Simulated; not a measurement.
# O₂+ (doublet): one geometry, many settings

Aim: run O₂+ (doublet) at one geometry under a spread of methods and options, and see what each costs and gives.

Program: an electronic-structure code, Gaussian basis. Level of theory: the settings change from run to run. These are calculated values, not measurements.

15 further runs of the same task are left out: 5 that didn't finish, 10 set aside as unsound or not needed.

## (1) What is computed

The geometry is a PBE0/def2-TZVP stationary point (not a proven minimum) of the parent state, kept for this charge and spin.

2 atoms, charge 1, spin multiplicity 2.

Atoms are counted from 1 here; the program's logs count them from 0.

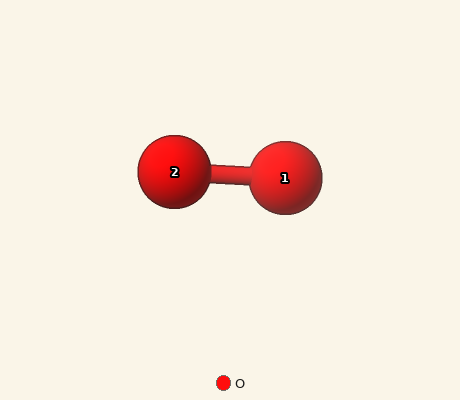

The structure; oxygen red; atoms are numbered from 1 in the order of the file.

Coordinates:

```
O     0.0000    0.0000    0.0000
O     0.0000    0.0000    1.1930
```

## (2) CCSD on UHF/cc-pVDZ

Contents of in.yaml:

```yaml
crystal:
  periodic: [false, false, false]
  atoms:
    - {symbol: O, position_ang: [0.000000, 0.000000, 0.000000]}
    - {symbol: O, position_ang: [0.000000, 0.000000, 1.192971]}
basis:
  gaussian: {orbitals: cc-pVDZ}
total_charge: 1
magnetization: {spin_polarized: true, initial_magnetization: 1}
correlation: {method: ccsd, electrons: all}
```

On the command line:

```console
$ dft run in.yaml --threads 1 --pin off --events-out ev --progress --plain --max-ram 2502MiB
```

The program printed (excerpt; [...] marks lines left out):

```text
Functional definition: HF
  name "HF"
  cite "Fock, Z. Phys. 61, 126 (1930) doi:10.1007/BF01340294"
  parent pbe
[...]
261 factors; integrals over basis functions are off by at most 1.1e-3 eV
[...]
mean field -4059.23632793 eV, -149.1741836024 hartree, gradient 1.6e-6 eV, S^2 1.355746; 10 other end points of the search recorded, 0 dependent functions left out
determinant -4059.23632793 eV, -149.1741836024 hartree, with singles and doubles -4069.10498129 eV, -149.5368499240 hartree
determinant -4055.81330378 eV, -149.0483897850 hartree, with singles and doubles -4063.82166550 eV, -149.3426916497 hartree
determinant -4058.36085326 eV, -149.1420105014 hartree, with singles and doubles -4069.14527962 eV, -149.5383308604 hartree
determinant -4059.23632793 eV, -149.1741836024 hartree, with singles and doubles -4069.14957359 eV, -149.5384886608 hartree
determinant -4058.36085326 eV, -149.1420105014 hartree, with singles and doubles -4069.14540800 eV, -149.5383355783 hartree
reference -4058.36085326 eV, -149.1420105014 hartree; 8, 7 occupied and 20, 21 virtual orbitals, 261 factors
second order -11.37317034 eV of doubles, -0.00000000 eV of singles
cycle   1  -10.78455405 eV  change    7.0e-7 eV  update   1.2e-6
WARN: the results are in doubt because among natural orbitals full CI differs from the method by -0.164 eV
Total energy: -4069.14540730 eV, -149.5383355526 hartree
In doubt: among natural orbitals full CI differs from the method by -0.164 eV
```

Run time: 1.4 s. Hardware: 1 thread of Arm Neoverse V1, shared host.

From the report: ⟨S²⟩ of the determinant 0.763 (pure doublet: 0.75); correlation -10.7846 eV; T1 0.014; largest double amplitude 0.18. The program marks this result as in doubt; its last lines say why.

## (3) BCCD/def2-SVP

Changes to in.yaml since step 2:

```diff
@@ -6,5 +6,6 @@
 basis:
-  gaussian: {orbitals: cc-pVDZ}
+  gaussian: {orbitals: def2-SVP}
 total_charge: 1
 magnetization: {spin_polarized: true, initial_magnetization: 1}
-correlation: {method: ccsd, electrons: all}
+hamiltonian: {xc: {name: r2SCAN}}
+correlation: {method: bccd, electrons: outside_noble_gas}
```

Same command.

The program printed (excerpt; [...] marks lines left out):

```text
Functional definition: r2SCAN
  name "r2SCAN"
  cite "Furness, Kaplan, Ning, Perdew & Sun, J. Phys. Chem. Lett. 11, 8208 (2020) doi:10.1021/acs.jpclett.0c02405"
  cite "Furness, Kaplan, Ning, Perdew & Sun, J. Phys. Chem. Lett. 11, 9248 (2020) doi:10.1021/acs.jpclett.0c03077"
  parent r2scan
[...]
259 factors; integrals over basis functions are off by at most 1.1e-3 eV
[...]
mean field -4072.49942746 eV, -149.6615935201 hartree, gradient 3.8e-6 eV, S^2 0.752772; 6 other end points of the search recorded, 0 dependent functions left out
2 core orbitals not correlated: weight in the atoms' cores, before any rotation towards them, 1.000 or more for the frozen orbitals, at most 0.000 for the correlated occupied ones
reference -4054.03335620 eV, -148.9829779177 hartree; 6, 5 occupied and 20, 21 virtual orbitals, 259 factors
second order -11.95322880 eV of doubles, -0.31402434 eV of singles
cycle   1  -10.08410407 eV  change     2.2e0 eV  update   1.4e-1
[...]
cycle  11  -10.98304637 eV  change    3.5e-7 eV  update   1.1e-6
WARN: the results are in doubt because among natural orbitals full CI differs from the method by -0.195 eV
Total energy: -4065.01640257 eV, -149.3865974273 hartree
In doubt: among natural orbitals full CI differs from the method by -0.195 eV
```

Wall time 2.2 s (1 thread of Arm Neoverse V1, shared host).

From the report: ⟨S²⟩ of the determinant 0.753 (pure doublet: 0.75); correlation -10.9830 eV; largest double amplitude 0.18. Mind the lines of doubt at the end of the log.

## (4) CCSD/6-31++G**

Contents of in.yaml:

```yaml
crystal:
  periodic: [false, false, false]
  atoms:
    - {symbol: O, position_ang: [0.000000, 0.000000, 0.000000]}
    - {symbol: O, position_ang: [0.000000, 0.000000, 1.192971]}
basis:
  gaussian: {orbitals: "6-31++G**"}
total_charge: 1
magnetization: {spin_polarized: false, initial_magnetization: 1}
hamiltonian: {xc: {name: PBE}}
correlation: {method: ccsd, electrons: all}
output: {forces: true}
```

The command is unchanged.

The program printed (excerpt; [...] marks lines left out):

```text
Functional definition: PBE
  name "PBE"
  cite "Perdew, Burke & Ernzerhof, Phys. Rev. Lett. 77, 3865 (1996) doi:10.1103/PhysRevLett.77.3865"
  parent pbe
[...]
334 factors; integrals over basis functions are off by at most 7.8e-4 eV
[...]
mean field -4074.27935947 eV, -149.7270048148 hartree, gradient 3.2e-7 eV, S^2 0.750000; 4 other end points of the search recorded, 0 dependent functions left out
[...]
unrestricted determinant -4058.91479481 eV, -149.1623674779 hartree, S^2 1.3539
reference -4057.35565746 eV, -149.1050702372 hartree; 8, 7 occupied and 30, 31 virtual orbitals, 334 factors
second order -12.00889844 eV of doubles, -0.56210842 eV of singles
cycle   1  -10.06038183 eV  change     2.5e0 eV  update   1.4e-1
[...]
cycle  12  -11.08794705 eV  change   -9.6e-7 eV  update   3.9e-7
WARN: the results are in doubt because among natural orbitals full CI differs from the method by -0.218 eV
[...]
Total energy: -4068.44360451 eV, -149.5125447756 hartree
Atom 0 at     0.000000     0.000000     0.000000 Å, force    -0.000000     0.000000     5.764611 eV/Å
Atom 1 at     0.000000     0.000000     1.192971 Å, force    -0.000000    -0.000000    -5.764611 eV/Å
Dipole moment:     0.000000     0.000000     0.000000 e Å
In doubt: among natural orbitals full CI differs from the method by -0.218 eV
```

Wall time 3.5 s (1 thread of Arm Neoverse V1, shared host).

From the report: correlation -11.0879 eV; T1 0.011; largest double amplitude 0.17. The orbitals are Kohn-Sham ones, so correlation energy and T1 don't compare with those on Hartree-Fock orbitals. The program marks this result as in doubt; its last lines say why.

## (5) CCSD on UHF/def2-TZVP

Contents of in.yaml:

```yaml
crystal:
  periodic: [false, false, false]
  atoms:
    - {symbol: O, position_ang: [0.000000, 0.000000, 0.000000]}
    - {symbol: O, position_ang: [0.000000, 0.000000, 1.192971]}
basis:
  gaussian: {orbitals: def2-TZVP}
total_charge: 1
magnetization: {spin_polarized: true, initial_magnetization: 1}
correlation: {method: ccsd, electrons: outside_noble_gas}
scf: {lower_state_search: full}
```

The command is unchanged.

The program printed (excerpt; [...] marks lines left out):

```text
Functional definition: HF
  name "HF"
  cite "Fock, Z. Phys. 61, 126 (1930) doi:10.1007/BF01340294"
  parent pbe
[...]
413 factors; integrals over basis functions are off by at most 1.1e-3 eV
[...]
mean field -4060.81038524 eV, -149.2320291415 hartree, gradient 3.0e-6 eV, S^2 1.362730; 17 other end points of the search recorded, 0 dependent functions left out
determinant -4060.81038524 eV, -149.2320291415 hartree, with singles and doubles -4072.44310404 eV, -149.6595236722 hartree
determinant -4057.44755267 eV, -149.1084473239 hartree, with singles and doubles -4067.30500690 eV, -149.4707020851 hartree
determinant -4059.92265486 eV, -149.1994056516 hartree, with singles and doubles -4072.58243761 eV, -149.6646440867 hartree
2 core orbitals not correlated: weight in the atoms' cores, before any rotation towards them, 1.000 or more for the frozen orbitals, at most 0.000 for the correlated occupied ones
reference -4060.81038524 eV, -149.2320291415 hartree; 6, 5 occupied and 54, 55 virtual orbitals, 413 factors
second order -10.16413644 eV of doubles, -0.00000000 eV of singles
cycle   1  -11.60686368 eV  change    -1.2e0 eV  update   2.8e-2
[...]
cycle  13  -11.72058114 eV  change   -4.4e-6 eV  update   2.3e-6
Total energy: -4072.53096638 eV, -149.6627525540 hartree
```

Run time: 3.9 s. Hardware: 1 thread of Arm Neoverse V1, shared host.

From the report: ⟨S²⟩ of the determinant 1.363 (pure doublet: 0.75); correlation -11.7206 eV; T1 0.100; largest double amplitude 0.21. The determinant is far from a pure spin state, so its energy mixes those of several spin states (harmless only where they are near-degenerate, as at dissociation).

## (6) NEVPT2(7,5)/cc-pVDZ

Contents of in.yaml:

```yaml
crystal:
  periodic: [false, false, false]
  atoms:
    - {symbol: O, position_ang: [0.000000, 0.000000, 0.000000]}
    - {symbol: O, position_ang: [0.000000, 0.000000, 1.192971]}
basis:
  gaussian: {orbitals: cc-pVDZ}
total_charge: 1
magnetization: {spin_polarized: false, initial_magnetization: 1}
correlation: {method: sc_nevpt2, electrons: valence, active_space: {window: {electrons: 7, orbitals: 5}}}
accuracy: high
scf: {lower_state_search: off}
output: {forces: true}
```

The command is unchanged.

The program printed (excerpt; [...] marks lines left out):

```text
Functional definition: HF
  name "HF"
  cite "Fock, Z. Phys. 61, 126 (1930) doi:10.1007/BF01340294"
  parent pbe
[...]
497 factors; integrals over basis functions are off by at most 3.1e-9 eV
[...]
mean field -4058.11255690 eV, -149.1328857786 hartree, gradient 8.0e-9 eV, S^2 0.750000; 0 other end points of the search recorded, 0 dependent functions left out
reference -4058.11255690 eV, -149.1328857786 hartree; 8, 7 occupied and 20, 21 virtual orbitals, 497 factors
state -4061.23106162 eV, -149.2474887132 hartree
state -4061.23106162 eV, -149.2474887132 hartree; corrected -4068.98291398 eV, -149.5323640332 hartree
[...]
Total energy: -4068.98291398 eV, -149.5323640332 hartree
Atom 0 at     0.000000     0.000000     0.000000 Å, force     0.000000    -0.000000     4.754410 eV/Å
Atom 1 at     0.000000     0.000000     1.192971 Å, force    -0.000000     0.000000    -4.754410 eV/Å
Dipole moment:    -0.000000    -0.000000     0.000000 e Å
Checks for a lower state left out: stability, starts, cluster_reference, orbital_swaps, neighbouring_geometries, increment
```

It took 0.48 s on 1 thread of Arm Neoverse V1, shared host.

From the report: 7 determinants; active occupations 1.99, 1.96, 1.86, 1.04, 0.14.

## (7) HF/cc-pVDZ

Contents of in.yaml:

```yaml
crystal:
  periodic: [false, false, false]
  atoms:
    - {symbol: O, position_ang: [0.000000, 0.000000, 0.000000]}
    - {symbol: O, position_ang: [0.000000, 0.000000, 1.192971]}
basis:
  gaussian: {orbitals: cc-pVDZ}
total_charge: 1
magnetization: {spin_polarized: true, initial_magnetization: 1}
hamiltonian: {xc: hf}
scf: {lower_state_search: off}
output: {orbitals: {seedname: orbitals}}
```

Same command.

The program printed:

```text
Functional definition: HF
  name "HF"
  cite "Fock, Z. Phys. 61, 126 (1930) doi:10.1007/BF01340294"
  parent pbe
  exchange = exact_x
  correlation = 0
these checks for a lower state are left out or cut short: stability, starts, cluster_reference, orbital_swaps, neighbouring_geometries, increment
261 factors; integrals over basis functions are off by at most 1.1e-3 eV
mean field evaluation 1: about -4057.9513 eV, gradient 9.9e0 eV
mean field evaluation 2: about -4057.9547 eV, gradient 1.0e1 eV
mean field evaluation 4: about -4058.3571 eV, gradient 7.0e-1 eV
mean field evaluation 8: about -4058.3609 eV, gradient 2.0e-4 eV
mean field -4058.36085326 eV, -149.1420105014 hartree, gradient 1.1e-6 eV, S^2 0.762900; 0 other end points of the search recorded, 0 dependent functions left out
reference -4058.36085326 eV, -149.1420105014 hartree; 8, 7 occupied and 20, 21 virtual orbitals, 261 factors
Total energy: -4058.36085326 eV, -149.1420105014 hartree
Checks for a lower state left out: stability, starts, cluster_reference, orbital_swaps, neighbouring_geometries, increment
```

It took 0.09 s on 1 thread of Arm Neoverse V1, shared host.

From the report: ⟨S²⟩ of the determinant 0.763 (pure doublet: 0.75).

## (8) CCSD on ROHF/6-31G

Contents of in.yaml:

```yaml
crystal:
  periodic: [false, false, false]
  atoms:
    - {symbol: O, position_ang: [0.000000, 0.000000, 0.000000]}
    - {symbol: O, position_ang: [0.000000, 0.000000, 1.192971]}
basis:
  gaussian: {orbitals: 6-31G, fitting: {mean_field: def2-universal-jkfit}}
total_charge: 1
magnetization: {spin_polarized: false, initial_magnetization: 1}
correlation: {method: ccsd, electrons: all}
accuracy: high
```

The command is unchanged.

The program printed (excerpt; [...] marks lines left out):

```text
Functional definition: HF
  name "HF"
  cite "Fock, Z. Phys. 61, 126 (1930) doi:10.1007/BF01340294"
  parent pbe
[...]
154 factors; integrals over basis functions are off by at most 3.9e-3 eV
[...]
mean field -4055.24925153 eV, -149.0276612471 hartree, gradient 9.1e-9 eV, S^2 0.750000; 5 other end points of the search recorded, 0 dependent functions left out
[...]
determinant -4055.24925153 eV, -149.0276612471 hartree, with singles and doubles -4063.37089345 eV, -149.3261260826 hartree
determinant -4055.19248361 eV, -149.0255750646 hartree, with singles and doubles -4063.34595268 eV, -149.3252095263 hartree
determinant -4055.24925153 eV, -149.0276612471 hartree, with singles and doubles -4063.37228625 eV, -149.3261772671 hartree
determinant -4055.19248361 eV, -149.0255750646 hartree, with singles and doubles -4063.34545911 eV, -149.3251913876 hartree
determinant -4055.10744988 eV, -149.0224501326 hartree, with singles and doubles -4063.34905218 eV, -149.3253234308 hartree
determinant -4055.10744988 eV, -149.0224501326 hartree, with singles and doubles -4063.34572488 eV, -149.3252011546 hartree
unrestricted determinant -4056.40832181 eV, -149.0702562944 hartree, S^2 1.3821
reference -4055.19248361 eV, -149.0255750646 hartree; 8, 7 occupied and 10, 11 virtual orbitals, 154 factors
second order -9.31505804 eV of doubles, -0.11990982 eV of singles
cycle   1  -8.15299296 eV  change   -1.7e-5 eV  update   2.1e-6
[...]
cycle  11  -8.15299342 eV  change   5.3e-10 eV  update  2.4e-10
WARN: the results are in doubt because among natural orbitals full CI differs from the method by -0.207 eV
Total energy: -4063.34547703 eV, -149.3251920463 hartree
In doubt: among natural orbitals full CI differs from the method by -0.207 eV
```

It took 0.84 s on 1 thread of Arm Neoverse V1, shared host.

From the report: correlation -8.1530 eV; T1 0.013; largest double amplitude 0.19. The program marks this result as in doubt; its last lines say why.

## (9) BCCD on ROHF/aug-cc-pVDZ

Contents of in.yaml:

```yaml
crystal:
  periodic: [false, false, false]
  atoms:
    - {symbol: O, position_ang: [0.000000, 0.000000, 0.000000]}
    - {symbol: O, position_ang: [0.000000, 0.000000, 1.192971]}
basis:
  gaussian: {orbitals: aug-cc-pVDZ}
total_charge: 1
magnetization: {spin_polarized: false, initial_magnetization: 1}
correlation: {method: bccd, electrons: valence}
output: {forces: true}
```

Launched as before.

The program printed (excerpt; [...] marks lines left out):

```text
Functional definition: HF
  name "HF"
  cite "Fock, Z. Phys. 61, 126 (1930) doi:10.1007/BF01340294"
  parent pbe
[...]
442 factors; integrals over basis functions are off by at most 6.8e-4 eV
[...]
mean field -4058.49210208 eV, -149.1468338065 hartree, gradient 2.8e-6 eV, S^2 0.750000; 7 other end points of the search recorded, 0 dependent functions left out
[...]
determinant -4058.49210208 eV, -149.1468338065 hartree, with singles and doubles -4069.66384147 eV, -149.5573876568 hartree
determinant -4058.47337544 eV, -149.1461456153 hartree, with singles and doubles -4069.65771555 eV, -149.5571625333 hartree
determinant -4058.49210208 eV, -149.1468338065 hartree, with singles and doubles -4069.66188944 eV, -149.5573159209 hartree
determinant -4058.47337544 eV, -149.1461456153 hartree, with singles and doubles -4069.65129545 eV, -149.5569265991 hartree
[...]
unrestricted determinant -4059.59666906 eV, -149.1874258946 hartree, S^2 1.3552
2 core orbitals not correlated: weight in the atoms' cores, before any rotation towards them, 1.000 or more for the frozen orbitals, at most 0.000 for the correlated occupied ones
reference -4058.47337544 eV, -149.1461456153 hartree; 6, 5 occupied and 38, 39 virtual orbitals, 442 factors
second order -11.80974569 eV of doubles, -0.17383198 eV of singles
cycle   1  -11.13820270 eV  change    4.0e-2 eV  update   4.0e-3
[...]
cycle   8  -11.15354914 eV  change   -1.4e-6 eV  update   1.1e-6
WARN: the results are in doubt because among natural orbitals full CI differs from the method by -0.184 eV
[...]
Total energy: -4069.62692458 eV, -149.5560309861 hartree
Atom 0 at     0.000000     0.000000     0.000000 Å, force    -0.000000    -0.000000     6.684453 eV/Å
Atom 1 at     0.000000     0.000000     1.192971 Å, force    -0.000000     0.000000    -6.684454 eV/Å
Dipole moment:     0.000000     0.000000    -0.000000 e Å
In doubt: among natural orbitals full CI differs from the method by -0.184 eV
```

It took 6.5 s on 1 thread of Arm Neoverse V1, shared host.

From the report: correlation -11.1535 eV; largest double amplitude 0.17. The program marks this result as in doubt; its last lines say why.

## (10) CCSDT(Q)/cc-pVDZ

Contents of in.yaml:

```yaml
crystal:
  periodic: [false, false, false]
  atoms:
    - {symbol: O, position_ang: [0.000000, 0.000000, 0.000000]}
    - {symbol: O, position_ang: [0.000000, 0.000000, 1.192971]}
basis:
  gaussian: {orbitals: cc-pVDZ}
total_charge: 1
magnetization: {spin_polarized: true, initial_magnetization: 1}
hamiltonian: {xc: {name: r2SCAN}}
correlation: {method: ccsdt_q, electrons: outside_noble_gas, diis_vectors: 1}
scf: {omitted_lower_state_checks: [cluster_reference]}
output: {forces: true}
```

Same command.

The program printed (excerpt; [...] marks lines left out):

```text
Functional definition: r2SCAN
  name "r2SCAN"
  cite "Furness, Kaplan, Ning, Perdew & Sun, J. Phys. Chem. Lett. 11, 8208 (2020) doi:10.1021/acs.jpclett.0c02405"
  cite "Furness, Kaplan, Ning, Perdew & Sun, J. Phys. Chem. Lett. 11, 9248 (2020) doi:10.1021/acs.jpclett.0c03077"
  parent r2scan
[...]
438 factors; integrals over basis functions are off by at most 7.6e-8 eV
[...]
mean field -4076.29590246 eV, -149.8011114029 hartree, gradient 5.9e-6 eV, S^2 0.752614; 6 other end points of the search recorded, 0 dependent functions left out
2 core orbitals not correlated: weight in the atoms' cores, before any rotation towards them, 1.000 or more for the frozen orbitals, at most 0.000 for the correlated occupied ones
reference -4057.96570726 eV, -149.1274891537 hartree; 6, 5 occupied and 20, 21 virtual orbitals, 438 factors
second order -12.00729393 eV of doubles, -0.31263667 eV of singles
cycle   1  -10.01975735 eV  change     2.3e0 eV  update   1.5e-1
[...]
cycle  31  -11.49793087 eV  change    1.2e-6 eV  update   1.7e-7
perturbative correction -0.14484124 eV, -0.0053228174 hartree
[...]
Total energy: -4069.60847936 eV, -149.5553531369 hartree
Atom 0 at     0.000000     0.000000     0.000000 Å, force    -0.000000    -0.000000     4.927957 eV/Å
Atom 1 at     0.000000     0.000000     1.192971 Å, force     0.000000    -0.000000    -4.927956 eV/Å
Dipole moment:     0.000000     0.000000    -0.000000 e Å
Checks for a lower state left out: cluster_reference
```

Run time: 60 s. Hardware: 1 thread of Arm Neoverse V1, shared host; peak memory 0.7 GiB.

From the report: ⟨S²⟩ of the determinant 0.753 (pure doublet: 0.75); correlation -11.6428 eV; T1 0.007; largest double amplitude 0.19. The orbitals are Kohn-Sham ones, so correlation energy and T1 don't compare with those on Hartree-Fock orbitals.

## (11) The runs in one table

 † marks a result that the program doubts.

```tsv
level	correlated	functions	energy (eV)	time
CCSD on UHF/cc-pVDZ †	all	28	-4069.1454	1.4 s
BCCD/def2-SVP (on r2SCAN orbitals) †	outside noble gas	28	-4065.0164	2.2 s
CCSD/6-31++G** (on PBE orbitals) †	all	38	-4068.4436	3.5 s
CCSD on UHF/def2-TZVP	outside noble gas	62	-4072.5310	3.9 s
NEVPT2(7,5)/cc-pVDZ	valence	28	-4068.9829	0.48 s
HF/cc-pVDZ		28	-4058.3609	0.09 s
CCSD on ROHF/6-31G †	all	18	-4063.3455	0.84 s
BCCD on ROHF/aug-cc-pVDZ †	valence	46	-4069.6269	6.5 s
CCSDT(Q)/cc-pVDZ (on r2SCAN orbitals)	outside noble gas	28	-4069.6085	60 s
```

## (12) What came out

| quantity | value |
| --- | --- |
| runs | 9 |
| quickest | HF/cc-pVDZ, 0.09 s |
| slowest | CCSDT(Q)/cc-pVDZ (on r2SCAN orbitals), 60 s |

Total energies in different bases, with other cores or another treatment of relativity can't be set against each other. CCSDT(Q)/cc-pVDZ (on r2SCAN orbitals) took 667 times as long as HF/cc-pVDZ; the jobs differ in more than the method.
